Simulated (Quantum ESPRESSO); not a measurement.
# The band structure of Ga

Gallium (Ga) in the orthorhombic space group Cmce; a = 4.523 Å, b = 7.661 Å and c = 4.524 Å. The bands below were computed with PBEsol in Quantum ESPRESSO (a plane-wave cutoff of 544 eV and 10 × 10 × 8 k-points). Dots are the computed points. Zero is the Fermi level.

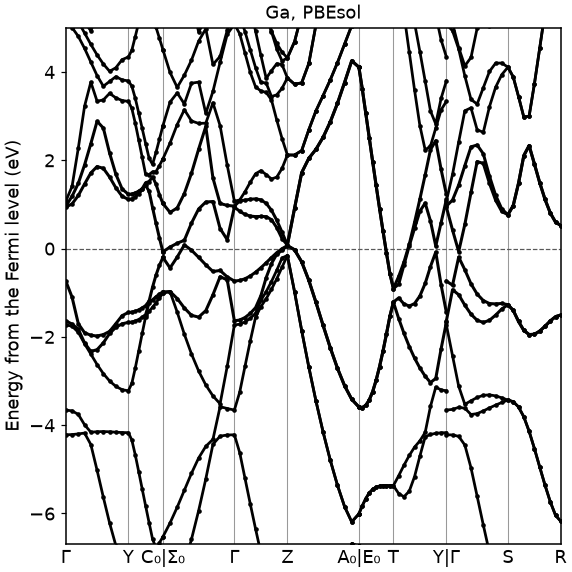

There is no gap: four bands pass through the Fermi level on the path. The lowest of them runs from −3.60 eV between E₀ and T (about 10 % of the way from E₀) to 0.07 eV at Z. Another, higher up, runs from −3.60 eV between E₀ and T (about 10 % of the way from E₀) to 0.08 eV between Σ₀ and Γ (about 30 % of the way from Σ₀).

Wall times in the study that this comes from, which may hold more runs than are used here (Quantum ESPRESSO's pw.x, PBEsol, Ga, 4 atoms, cutoff 544.2 eV), all on 4 MPI ranks of Arm Neoverse V2, shared host:

| run | k-mesh | wall time |
| --- | --- | --- |
| SCF | 10×10×8 | 77 s |
| bands at fixed density | – | 35 s |

Each time is that of one step. Some steps read the files of earlier runs, which need not all be listed here.

[This study's Quantum ESPRESSO runs used version 7.5.]
